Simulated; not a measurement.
## Single-point calculation of CH$_{5}$ClSe

CH$_{5}$ClSe, SMILES CCl.[SeH2], computed with RKS r2SCAN-D4/def2-TZVPPD.

The geometry: rigid move from PBE0-D4/def2-TZVP.

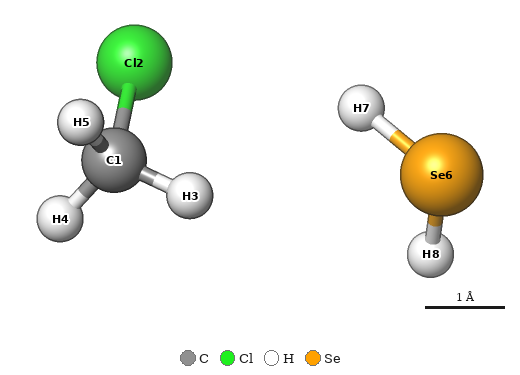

**Figure 1.** The structure as given in the input (ball-and-stick view, seen at a tilt; atoms are numbered from 1 in the order of the input). Bond lengths as drawn: C–Cl 1.78 Å, C–H 1.09 Å and H–Se 1.47 Å.

### Results in brief

| quantity | value |
| --- | --- |
| outcome | converged |
| total energy | −78989.7958 eV |
| mean-field energy | −78989.7651 eV |
| dispersion energy | −0.0307 eV |
| SCF solution under orbital rotations | stable |
| hardware | 4 threads of Arm Neoverse V1, 23 GiB of memory available, shared host |
| wall time | 4.4 s (CPU time 16 s) |
| peak memory | 0.46 GiB |

### Input file
```yaml
crystal:
  periodic: [false, false, false]
  atoms:
    - {symbol: C, position_ang: [-0.092793, 0.152158, -1.425143]}
    - {symbol: Cl, position_ang: [0.832125, -1.303025, -0.997749]}
    - {symbol: H, position_ang: [-0.306909, 0.701310, -0.510139]}
    - {symbol: H, position_ang: [-1.014634, -0.157967, -1.911085]}
    - {symbol: H, position_ang: [0.508920, 0.754699, -2.101137]}
    - {symbol: Se, position_ang: [0.279246, 0.540050, 2.746482]}
    - {symbol: H, position_ang: [0.766712, -0.499410, 1.829208]}
    - {symbol: H, position_ang: [-0.966285, -0.200528, 2.974451]}
basis:
  gaussian: {orbitals: "def2-TZVPPD.json"}
hamiltonian: {xc: r2scan, dispersion: d4}
```

Launch command:
```bash
dft run in.yaml --threads 4 --pin off --events-out ev --progress --plain --max-ram 9574MiB
```

### Output
```
Functional definition: r2SCAN
  name "r2SCAN"
  cite "Furness, Kaplan, Ning, Perdew & Sun, J. Phys. Chem. Lett. 11, 8208 (2020) doi:10.1021/acs.jpclett.0c02405"
  cite "Furness, Kaplan, Ning, Perdew & Sun, J. Phys. Chem. Lett. 11, 9248 (2020) doi:10.1021/acs.jpclett.0c03077"
  parent r2scan
  parameter k0 = 0.174
  parameter k1 = 0.065
  parameter a1 = 4.9479
  exchange = r2scan_x(k0 = k0, k1 = k1, a1 = a1)
  correlation = r2scan_c
1216 factors; their error is unknown
mean field evaluation 1: about -78984.9171 eV, gradient 4.6e1 eV
mean field evaluation 2: about -78980.1409 eV, gradient 6.0e1 eV
mean field evaluation 4: about -78989.7930 eV, gradient 1.9e0 eV
mean field evaluation 8: about -78989.7995 eV, gradient 4.0e-2 eV
mean field evaluation 16: about -78989.7650 eV, gradient 1.1e-4 eV
mean field -78989.76504003 eV, -2902.8203240354 hartree, gradient 1.7e-5 eV, S^2 0.000000; 0 other end points of the search recorded, 0 dependent functions left out
reference -78989.76506425 eV, -2902.8203249255 hartree; 31, 31 occupied and 199, 199 virtual orbitals, 1216 factors
Total energy: -78989.79579787 eV, -2902.8214543653 hartree
```
